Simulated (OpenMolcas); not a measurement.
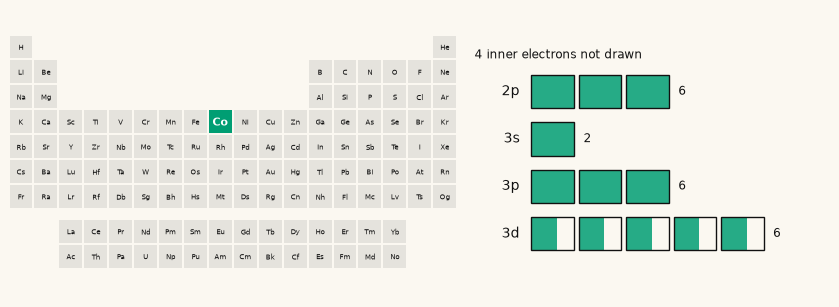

*Left, the place of cobalt in the periodic table; right, the outer shells of the leading configuration of the lowest level: a box for each of the 2l + 1 orbitals, shaded by the share of the shell that is filled, with the electron count at the right.*

# Co³⁺: multiconfigurational calculation (part 1 of 2)

Co³⁺, among 5 point charges of −1 e at 1.88 Å, trigonal bipyramid (D3h), axial distortion 0.97, whose field is part of the energies. Computed at this level: state-averaged CASSCF, active space 6 electrons in the shell 3d, basis ANO-RCC-VDZP, DKH2 scalar Hamiltonian, spin-orbit coupling by RASSI with atomic mean-field integrals (OpenMolcas).

## Output (extracts)
```
--- SEWARD ---
Basis set label: CO.ANO-RCC...5S4P2D1F.

      Electronic valence basis set:
      ------------------
      Associated Effective Charge  27.000000 au
      Associated Actual Charge     27.000000 au
      Nuclear Model: Point charge

      Shell  nPrim  nBasis  Cartesian Spherical Contaminant
         s      21       5        X
         p      15       4        X
         d      10       2                 X
         f       6       1                 X
                  Relativistic Douglas-Kroll-Hess integrals:
                    - DKH order of Hamiltonian: 2
                    - DKH order of Properties : 0
                  Atomic mean-field integrals
--- RASSCF ---
Wave function specifications:
      -----------------------------

      Number of closed shell electrons          18
      Number of electrons in active shells       6
      Max number of holes in RAS1 space          0
      Max nr of electrons in RAS3 space          0
      Number of inactive orbitals                9
      Number of active orbitals                  5
      Number of secondary orbitals              20
      Spin quantum number                      2.0
      State symmetry                             1
Orbital specifications:
      -----------------------

      Symmetry species                           1
                                                 a
      Frozen orbitals                            0
      Inactive orbitals                          9
      Active orbitals                            5
      RAS1 orbitals                              0
      RAS2 orbitals                              5
      RAS3 orbitals                              0
      Secondary orbitals                        20
      Deleted orbitals                           0
      Number of basis functions                 34
      Number of CSFs                             5
      Number of root(s) required                 5
      Iter CI   SX   CI       RASSCF       Energy    max ROT     max BLB   max BLB  Level Ln srch  Step   QN
          iter iter root      energy       change     param      element    value   shift minimum  type update
 Nr of preliminary CI iterations:   1
      Total energies have been shifted. Add                -1000.00 au
        1   1    6    0  -393.78682386    0.00E+00  -1.75E-01*  12  25 1  5.02E-01*  0.00   0.00    SX    NO
        2   1    7    0  -394.06464824   -2.78E-01*  7.07E-02    8  21 1  3.53E-01*  0.06   0.00    SX    NO
        3   1    6    0  -394.09899499   -3.43E-02* -5.29E-02    9  22 1 -1.58E-01*  0.00   0.00    SX    NO
        4   1    7    0  -394.11136395   -1.24E-02*  3.63E-02    8  21 1  1.18E-01*  0.00   0.00    SX    NO
        5   1    6    0  -394.11609667   -4.73E-03* -1.43E-02    9  22 1 -8.17E-02*  0.00   0.58    LS   YES
        6   1    6    0  -394.12159627   -5.50E-03* -1.33E-03   12  25 1  4.14E-03*  0.00   1.07    QN   YES
        7   1    5    0  -394.12162452   -2.83E-05*  5.68E-05    7  20 1  4.69E-04*  0.00   1.00    QN   YES
        8   1    4    0  -394.12162462   -9.44E-08* -3.30E-05    8  21 1  6.03E-05   0.00   1.09    QN   YES
        9   1    3    0  -394.12162462   -2.03E-09  -1.34E-05   12  16 1  1.28E-05   0.00   0.80    QN   YES
      Convergence after  9 iterations
       10   1    3    0  -394.12162462   -2.02E-10  -1.34E-05    7  20 1 -1.53E-06   0.00   0.80    QN   YES
      Natural orbitals and occupation numbers for root  1
      sym 1:   2.000000   1.000000   1.000000   1.000000   1.000000
      Natural orbitals and occupation numbers for root  2
      sym 1:   1.000000   1.000000   1.000000   1.000000   2.000000
      Natural orbitals and occupation numbers for root  3
      sym 1:   1.000000   2.000000   1.000000   1.000000   1.000000
::    RASSCF root number  1 Total energy:  -1394.12612211
::    RASSCF root number  2 Total energy:  -1394.12612210
::    RASSCF root number  3 Total energy:  -1394.12314992
::    RASSCF root number  4 Total energy:  -1394.12314992
::    RASSCF root number  5 Total energy:  -1394.10957906
--- RASSCF ---
Wave function specifications:
      -----------------------------

      Number of closed shell electrons          18
      Number of electrons in active shells       6
      Max number of holes in RAS1 space          0
      Max nr of electrons in RAS3 space          0
      Number of inactive orbitals                9
      Number of active orbitals                  5
      Number of secondary orbitals              20
      Spin quantum number                      1.0
      State symmetry                             1
Orbital specifications:
      -----------------------

      Symmetry species                           1
                                                 a
      Frozen orbitals                            0
      Inactive orbitals                          9
      Active orbitals                            5
      RAS1 orbitals                              0
      RAS2 orbitals                              5
      RAS3 orbitals                              0
      Secondary orbitals                        20
      Deleted orbitals                           0
      Number of basis functions                 34
      Number of CSFs                            45
      Number of root(s) required                45
      Iter CI   SX   CI       RASSCF       Energy    max ROT     max BLB   max BLB  Level Ln srch  Step   QN
          iter iter root      energy       change     param      element    value   shift minimum  type update
 Nr of preliminary CI iterations:   1
      Total energies have been shifted. Add                -1000.00 au
        1   1    6    0  -393.94252475    0.00E+00   1.02E-02   12  25 1 -2.17E-02*  0.00   0.00    SX    NO
        2   1    6    0  -393.94306217   -5.37E-04* -5.13E-03    9  22 1 -2.13E-02*  0.00   0.00    SX    NO
        3   1    6    0  -393.94319200   -1.30E-04* -4.06E-03    9  22 1  1.27E-02*  0.00   0.00    SX    NO
        4   1    6    0  -393.94325665   -6.46E-05* -2.93E-03    9  22 1 -9.71E-03*  0.00   0.00    SX    NO
        5   1    6    0  -393.94329172   -3.51E-05* -1.23E-03    9  22 1  7.04E-03*  0.00   0.58    LS   YES
        6   1    4    0  -393.94333163   -3.99E-05* -9.84E-06   12  25 1 -3.28E-05   0.00   1.01    QN   YES
        7   1    3    0  -393.94333163   -1.79E-09   3.93E-07    8  20 1 -3.07E-06   0.00   1.03    QN   YES
      Convergence after  7 iterations
        8   1    3    0  -393.94333163   -7.05E-12   3.93E-07    8  20 1 -4.83E-07   0.00   1.03    QN   YES
      Natural orbitals and occupation numbers for root  1
      sym 1:   1.154342   1.660799   0.369717   1.154342   1.660799
      Natural orbitals and occupation numbers for root  2
      sym 1:   1.245998   1.171277   0.712024   1.259322   1.611380
      Natural orbitals and occupation numbers for root  3
      sym 1:   1.246833   1.258506   0.712005   1.611380   1.171277
::    RASSCF root number  1 Total energy:  -1394.01291669
::    RASSCF root number  2 Total energy:  -1394.01036668
::    RASSCF root number  3 Total energy:  -1394.01036668
::    RASSCF root number  4 Total energy:  -1394.00703797
::    RASSCF root number  5 Total energy:  -1394.00703797
::    RASSCF root number  6 Total energy:  -1394.00673402
::    RASSCF root number  7 Total energy:  -1394.00671783
::    RASSCF root number  8 Total energy:  -1394.00658780
::    RASSCF root number  9 Total energy:  -1394.00658780
::    RASSCF root number 10 Total energy:  -1394.00267934
::    RASSCF root number 11 Total energy:  -1394.00267934
::    RASSCF root number 12 Total energy:  -1393.99696799
::    RASSCF root number 13 Total energy:  -1393.99287983
::    RASSCF root number 14 Total energy:  -1393.99287983
::    RASSCF root number 15 Total energy:  -1393.98812552
::    RASSCF root number 16 Total energy:  -1393.98812552
::    RASSCF root number 17 Total energy:  -1393.98641008
::    RASSCF root number 18 Total energy:  -1393.98638713
::    RASSCF root number 19 Total energy:  -1393.98632453
::    RASSCF root number 20 Total energy:  -1393.98632453
::    RASSCF root number 21 Total energy:  -1393.98341171
::    RASSCF root number 22 Total energy:  -1393.97808589
::    RASSCF root number 23 Total energy:  -1393.97805758
::    RASSCF root number 24 Total energy:  -1393.97666376
::    RASSCF root number 25 Total energy:  -1393.97666375
::    RASSCF root number 26 Total energy:  -1393.97212249
::    RASSCF root number 27 Total energy:  -1393.97175858
::    RASSCF root number 28 Total energy:  -1393.97175858
::    RASSCF root number 29 Total energy:  -1393.97083513
::    RASSCF root number 30 Total energy:  -1393.97083513
--- RASSCF ---
Wave function specifications:
      -----------------------------

      Number of closed shell electrons          18
      Number of electrons in active shells       6
      Max number of holes in RAS1 space          0
      Max nr of electrons in RAS3 space          0
      Number of inactive orbitals                9
      Number of active orbitals                  5
      Number of secondary orbitals              20
      Spin quantum number                      0.0
      State symmetry                             1
Orbital specifications:
      -----------------------

      Symmetry species                           1
                                                 a
      Frozen orbitals                            0
      Inactive orbitals                          9
      Active orbitals                            5
      RAS1 orbitals                              0
      RAS2 orbitals                              5
      RAS3 orbitals                              0
      Secondary orbitals                        20
      Deleted orbitals                           0
      Number of basis functions                 34
      Number of CSFs                            50
      Number of root(s) required                50
      Iter CI   SX   CI       RASSCF       Energy    max ROT     max BLB   max BLB  Level Ln srch  Step   QN
          iter iter root      energy       change     param      element    value   shift minimum  type update
 Nr of preliminary CI iterations:   1
      Total energies have been shifted. Add                -1000.00 au
        1   1    6    0  -393.85458800    0.00E+00  -4.36E-03   12  25 1 -8.94E-03*  0.00   0.00    SX    NO
        2   1    6    0  -393.85472160   -1.34E-04*  2.28E-03    9  22 1 -1.07E-02*  0.00   0.00    SX    NO
        3   1    6    0  -393.85475368   -3.21E-05*  1.80E-03    9  22 1  6.39E-03*  0.00   0.00    SX    NO
        4   1    6    0  -393.85476995   -1.63E-05*  1.30E-03    9  22 1 -4.89E-03*  0.00   0.00    SX    NO
        5   1    6    0  -393.85477875   -8.80E-06* -5.49E-04    9  22 1  3.56E-03*  0.00   0.58    LS   YES
        6   1    4    0  -393.85478894   -1.02E-05*  3.06E-06   14  24 1 -8.76E-06   0.00   1.00    QN   YES
        7   1    2    0  -393.85478894   -2.28E-10  -2.40E-07    9  22 1 -2.02E-06   0.00   1.09    QN   YES
      Convergence after  7 iterations
        8   1    2    0  -393.85478894   -2.73E-12  -2.40E-07    9  22 1 -1.01E-07   0.00   1.09    QN   YES
      Natural orbitals and occupation numbers for root  1
      sym 1:   0.194874   1.001257   1.001256   1.901081   1.901531
      Natural orbitals and occupation numbers for root  2
      sym 1:   0.194874   1.001256   1.001257   1.901531   1.901081
      Natural orbitals and occupation numbers for root  3
      sym 1:   0.717603   1.197883   1.197884   1.443315   1.443315
::    RASSCF root number  1 Total energy:  -1393.95591722
::    RASSCF root number  2 Total energy:  -1393.95591722
::    RASSCF root number  3 Total energy:  -1393.95271828
::    RASSCF root number  4 Total energy:  -1393.95270083
::    RASSCF root number  5 Total energy:  -1393.95208377
::    RASSCF root number  6 Total energy:  -1393.95049852
::    RASSCF root number  7 Total energy:  -1393.95049852
::    RASSCF root number  8 Total energy:  -1393.94992980
::    RASSCF root number  9 Total energy:  -1393.94992980
::    RASSCF root number 10 Total energy:  -1393.94863786
::    RASSCF root number 11 Total energy:  -1393.94863786
::    RASSCF root number 12 Total energy:  -1393.94158988
::    RASSCF root number 13 Total energy:  -1393.94158988
::    RASSCF root number 14 Total energy:  -1393.93753269
::    RASSCF root number 15 Total energy:  -1393.93675829
::    RASSCF root number 16 Total energy:  -1393.93675829
::    RASSCF root number 17 Total energy:  -1393.93643415
::    RASSCF root number 18 Total energy:  -1393.93643410
::    RASSCF root number 19 Total energy:  -1393.93469789
::    RASSCF root number 20 Total energy:  -1393.93469789
::    RASSCF root number 21 Total energy:  -1393.93254065
::    RASSCF root number 22 Total energy:  -1393.93252517
::    RASSCF root number 23 Total energy:  -1393.90807505
::    RASSCF root number 24 Total energy:  -1393.89845453
::    RASSCF root number 25 Total energy:  -1393.89845453
::    RASSCF root number 26 Total energy:  -1393.88892478
::    RASSCF root number 27 Total energy:  -1393.88892478
::    RASSCF root number 28 Total energy:  -1393.88804940
::    RASSCF root number 29 Total energy:  -1393.86066918
::    RASSCF root number 30 Total energy:  -1393.85897713
```

(Continued in part 2.) Outcome of the run: converged.

The OpenMolcas run behind this took 27 s of wall time on one thread (processor not recorded).
